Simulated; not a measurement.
# Run report: Ti₃O₄, single-point calculation

Ti₃O₄ (Cmmm, 7 atoms in the cell), computed with DFT r2SCAN, scalar-relativistic, plane waves, PAW, no spin polarisation.

The structure derives from a Materials Project entry.

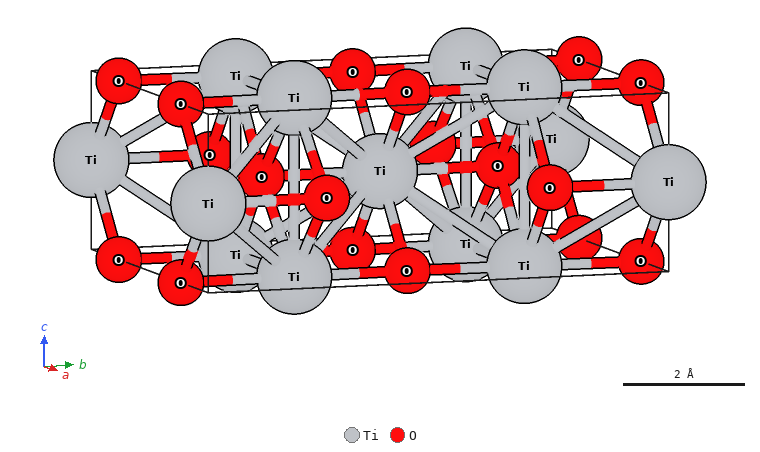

**Figure 1.** The structure as given in the input (ball-and-stick view of the cell 2 times as large as that of the calculation, set on its symmetry axes, seen slightly off an axis). An atom can appear more than once, as a periodic image.

**Input**
```yaml
crystal:
  lattice:
    - [2.9242330237, -4.0608860438, 0.0]
    - [2.9242330237, 4.0608860438, 0.0]
    - [0.0, 0.0, 2.9989181533]
  atoms:
    - { symbol: Ti, position: [0.0, 0.0, 0.5] }
    - { symbol: Ti, position: [0.5, 0.0, 0.0] }
    - { symbol: Ti, position: [0.0, 0.5, 0.0] }
    - { symbol: O, position: [0.765384442, 0.765384442, 0.0] }
    - { symbol: O, position: [0.2573236399, 0.7426763601, 0.5] }
    - { symbol: O, position: [0.234615558, 0.234615558, 0.0] }
    - { symbol: O, position: [0.7426763601, 0.2573236399, 0.5] }
basis:
  ecutwfc: 500
kpoints:
  mp_grid: { grid: [8, 8, 12] }
hamiltonian:
  xc: r2scan
scf:
  occupations: { method: gaussian, width: 0.15 }
output:
  forces: true
  stress: true
  eigenvalues: true
  write_density: true
  write_potential: true
  elf: true
  volumetric_format: npy
```

Run as:
```bash
dft run input.yaml --threads 2 --pin off --max-ram 5120MiB --backend cpu --events-out ev --progress --plain --runs-dir out
```

**Log**
```
Engine: dft, x86_64-unknown-linux-gnu
Pseudopotentials: kind: paw
Pseudopotential: Ti, paw, valence charge 12, recommended cutoff 500 eV (meta_gga), Ti.paw
Pseudopotential: O, paw, valence charge 6, recommended cutoff 500 eV (meta_gga), O.paw
Functional definition: r2SCAN
  parameter k0 = 0.174
  parameter k1 = 0.065
  parameter a1 = 4.9479
  exchange = r2scan_x(k0 = k0, k1 = k1, a1 = a1)
  correlation = r2scan_c
Crystal: 7 atoms, lattice volume = 71.224 Å³
Basis set: ecut = 500 eV, 1819 PW (Γ), exchange–correlation on 160×160×96 points (64 copies of the dense FFT grid, shifted against one another)
Bands: 37, of which v1, the nominal top of the filled ones, is band 30 counted from 1 (29 counted from 0)
Symmetry: 8 space group operations
Space group: Cmmm (ITA 65), of the structure as read, at distance tolerance 4.1e-5 Å
k-points: 147 of 768
Non-local potential: Ti, projectors of the file, l = 0: 3, l = 1: 2, l = 2: 3, l = 3: 1
Non-local potential: O, projectors of the file, l = 0: 2, l = 1: 2, l = 2: 1
PAW form: soft (Blöchl's): semilocal exchange-correlation on the pseudo side does not see the compensation charge
PAW frozen core: Ti, regenerated for the run's functional (the file was generated under x = pbe(κ = 0.804, μ = 0.2195149727645171), c = pbe(β = 0.06672455060314922))
PAW frozen core: O, regenerated for the run's functional (the file was generated under x = pbe(κ = 0.804, μ = 0.2195149727645171), c = pbe(β = 0.06672455060314922))
PAW one-centre angular grid: Ti, 590 points (default); XC on 160 Gauss nodes
PAW one-centre angular grid: O, 302 points (default); XC on 160 Gauss nodes
Initial density: superposition of atomic densities (neutral atoms: chi_scale 0, normalization atom), corrected by the library's trained network
Initial wavefunctions: pseudopotential atomic-orbital guess
Functional: x = r2scan, c = r2scan; τ floored in thin density (d = 2e-4 eV/Å³)
SCF iter   1: F=—  HF=-9797.735793 eV  |F-HF|=—  |Δ(HF+E_count)|=         —  Δρ=2.05e-2  dr2=3.51e-1  dr2_τ=3.76e-1  ethr=1.77e-3  ⟨swp⟩=5.1  Hψ=20855  notcnv=0
preconditioner: auto → LDOS  [metal: Δε(μ)=0.008 eV  Ē_g=11.043 eV  σ=0.150 eV  W_gap=0.03  n_scr=30 (ndim 8)  ℏωp=26.4 eV  f_vac=0.041  D(μ)=2.86/eV (n_scr^D=30)  β→1.0]
SCF iter   2: F=—  HF=-9797.989919 eV  |F-HF|=—  |Δ(HF+E_count)|=   2.54e-1  Δρ=1.23e-2  dr2=8.22e-2  dr2_τ=2.03e-2  ethr=5.85e-4  ⟨swp⟩=2.3  Hψ=11403  notcnv=0  defer=195
SCF iter   3: F=—  HF=-9797.973913 eV  |F-HF|=—  |Δ(HF+E_count)|=   1.60e-2  Δρ=2.72e-3  dr2=4.82e-3  dr2_τ=5.62e-4  ethr=1.37e-4  ⟨swp⟩=2.0  Hψ=8461  notcnv=0  defer=195
SCF iter   4: F=—  HF=-9797.973317 eV  |F-HF|=—  |Δ(HF+E_count)|=   5.97e-4  Δρ=6.56e-4  dr2=1.64e-4  dr2_τ=5.01e-5  ethr=8.03e-6  ⟨swp⟩=2.0  Hψ=8530  notcnv=0  defer=188
SCF iter   5: F=—  HF=-9797.973292 eV  |F-HF|=—  |Δ(HF+E_count)|=   2.51e-5  Δρ=1.33e-4  dr2=9.70e-6  dr2_τ=6.37e-7  ethr=2.74e-7  ⟨swp⟩=2.3  Hψ=9687  notcnv=0  defer=188
SCF iter   6: F=—  HF=-9797.973296 eV  |F-HF|=—  |Δ(HF+E_count)|=   4.25e-6  Δρ=3.15e-5  dr2=5.77e-7  dr2_τ=2.43e-8  ethr=1.62e-8  ⟨swp⟩=2.0  Hψ=7693  notcnv=0  defer=188
SCF iter   7: F=-9797.973297 eV  HF=-9797.973297 eV  |F-HF|=2.34e-8  |Δ(HF+E_count)|=   8.25e-7  Δρ=9.78e-6  dr2=4.60e-8  dr2_τ=5.07e-9  ethr=1.67e-10  ⟨swp⟩=15.5  Hψ=41366  notcnv=0
SCF 1 converged in 7 iterations: F = -9797.973297 eV  dr2 = 4.60e-8
  greatest PAW one-centre occupation: 1.003 electrons in one spin orbital (limit 2), on the Ti atom at site 0 (counted from 0), in its partial waves of l = 1
SCF converged after 7 iterations
Free energy (F): -9797.973297 eV
Harris-Foulkes:  -9797.973297 eV  (|F-HF|=2.34e-8)
Internal energy: -9797.938043 eV  (E = F + TS)
E sigma→0 (E₀):  -9797.955670 eV
Entropy (-TS):   -0.035254 eV (-5.036 meV/atom)
Fermi energy:    14.451647 eV
--- Per-component energies (eV) ---
  E_band       = -481.506692
  E_kinetic    = 1534.716847
  E_local      = -3765.602731  (includes V_loc(G=0)·N_el)
  E_nonlocal   = 210.049961
  E_hartree    = 1500.435883
  E_xc         = -577.840857
  E_vxc        = -828.140423  (∫ρ·V_xc dr)
  E_paw        = -3810.294605  (= ΣΔE_a)
  E_vpaw       = -687.689987  (= ΣTr[D̂ρ^β])
  E_aug_tail   = 0.004232  (compensation charges beyond the density's cutoff)
  E_vtau       = 54.290834  (kinetic-family band-sum trace: ∫τ·v_τ [+ j·A + Jᵃ·Aᵃ] dr)
  E_ewald      = -4888.518637
  E_core_change = -0.888135  (= ΣΔE_core)
  E_smearing   = -0.035254  (= −TS)
  E_closure    = 0.000000  (closes the sum)
  Σ components = -9797.973297   (vs F -9797.973297, Δ=0.00e0)
--- Forces (eV/Å), atoms counted from 1 ---
  atom   1  Ti     0.00000000     0.00000000     0.00000000
  atom   2  Ti    -0.00000000     0.00000000     0.00000000
  atom   3  Ti     0.00000000     0.00000000     0.00000000
  atom   4  O      0.00015517     0.00000000     0.00000000
  atom   5  O      0.00000000     0.00500596     0.00000000
  atom   6  O     -0.00015517     0.00000000     0.00000000
  atom   7  O      0.00000000    -0.00500596     0.00000000
  max |Σ_I F_I| component: 2.71e-20 eV/Å
--- Stress (GPa, compression-positive) ---
        0.041925       0.000000       0.000000
        0.000000      -0.012669       0.000000
        0.000000       0.000000       0.109821
  P = ⅓ Tr σ = 0.0464 GPa (0.464 kbar)
--- Band table (eV; the first three rows and the last of 147) ---
  k-point 0: bands = ["-46.2284", "-46.1669", "-45.9643", "-21.9390", "-21.7773", "-21.4847", "-21.3543", "-21.2652", "-21.2342", "-21.1488", "-21.1107", "-20.9931", "-8.3546", "-7.4066", "-6.9954", "-6.3491", "5.0987", "5.5390", "6.7250", "6.9123", "7.1653", "7.7304", "8.2893", "8.5633", "8.7681", "9.8078", "9.8719", "10.1475", "11.9275", "13.9799", "14.4804", "14.9622", "15.4995", "15.8597", "15.8979", "15.9236", "16.1650"]
  k-point 1: bands = ["-46.2251", "-46.1648", "-45.9630", "-21.9238", "-21.7634", "-21.4800", "-21.3797", "-21.2620", "-21.2559", "-21.1540", "-21.1438", "-21.0008", "-8.2893", "-7.3662", "-7.0342", "-6.3735", "5.2066", "5.6299", "6.7459", "6.9420", "7.1925", "7.6825", "8.2495", "8.3391", "8.6387", "9.6279", "9.7166", "10.1270", "12.1896", "14.0266", "14.4997", "15.0740", "15.7524", "15.7868", "15.8550", "15.9574", "16.2237"]
  k-point 2: bands = ["-46.2161", "-46.1591", "-45.9594", "-21.8809", "-21.7234", "-21.4670", "-21.4482", "-21.3149", "-21.2532", "-21.2337", "-21.1702", "-21.0235", "-8.1077", "-7.2578", "-7.1395", "-6.4403", "5.5092", "5.8903", "6.7967", "7.0233", "7.2780", "7.5903", "7.6251", "8.2927", "8.3262", "9.0709", "9.4704", "10.0452", "12.8194", "14.1609", "14.5552", "15.2739", "15.5441", "15.7932", "16.0366", "16.2437", "16.2496"]
  k-point 146: bands = ["-46.1771", "-46.1365", "-45.9451", "-21.9584", "-21.8216", "-21.6237", "-21.5383", "-21.4372", "-21.2272", "-21.2208", "-21.2098", "-21.0309", "-7.7853", "-7.1905", "-7.0306", "-6.3999", "4.9977", "5.5915", "6.8101", "6.8946", "6.9652", "6.9933", "8.4007", "8.6800", "8.9396", "9.0497", "9.0980", "9.1020", "12.1843", "12.4858", "15.4918", "15.9467", "16.1141", "16.1740", "16.5147", "16.5609", "16.5904"]
```

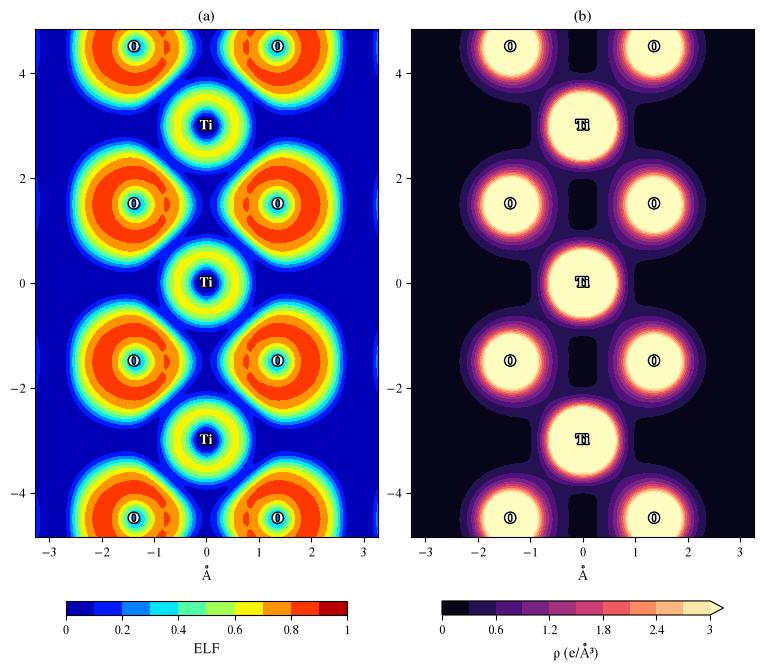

**Figure 2.** (a) ELF; (b) valence charge density (pseudo) on the (010) plane of the conventional cell. The section cuts through Ti and O sites. Ti–O (2.03 Å): ρ is about 0.57 e/Å³ halfway; the ELF is about 0.15 at the midpoint; a polar contact without a shared pair, in a metal. Ti–Ti (3.00 Å): ρ at the midpoint is about 0.2 e/Å³; the ELF is about 0.10 at the midpoint (no shared electron pair). Away from the nuclei the density in this plane falls to 0.01 e/Å³ at its lowest. The strong features right at Ti lie inside the PAW spheres (semicore, d or f shells) and say nothing about bonding. The fields are those of the smooth PAW valence density.

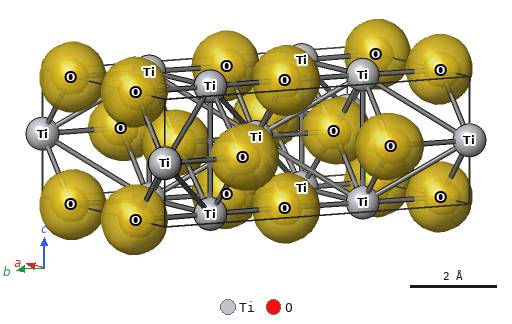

**Figure 3.** Isosurface of the electron localisation function at 0.75 (yellow), seen at an oblique angle. Core shells and regions of very low density are left out. Sticks mark near contacts. The outline is the cell set on symmetry axes. Values along the shortest contacts: Ti–O (2.03 Å): the ELF is about 0.15 at the midpoint (a polar contact without a shared pair, in a metal). Ti–Ti (2.92 Å): the ELF is about 0.10 at the midpoint (no localised pair between them).

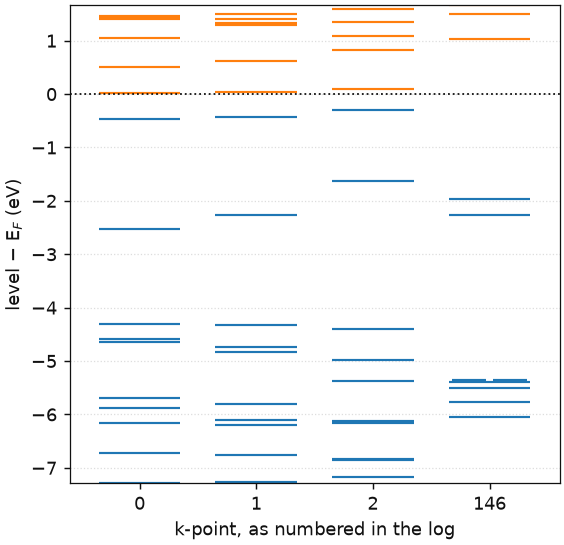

**Figure 4.** Kohn–Sham levels near the Fermi level (dotted) at the few k-points that the log prints; levels within 0.02 eV of each other stand side by side. The system is metallic on the full mesh.

**Summary**

```tsv
quantity	value
outcome	converged
space group (tolerance 0.01 Å)	Cmmm (65)
electrons treated	60
free energy	−9797.9733 eV
Fermi energy	14.452 eV
gap on the k-point mesh	none (metallic)
pressure	0.05 GPa
largest force (length of the vector)	0.005 eV/Å
hardware	2 threads of Oxide Virtual Turin-like (Zen 5), 32 GiB of memory available, shared host
wall time	22 s (CPU time 41 s)
peak memory	0.82 GiB
```
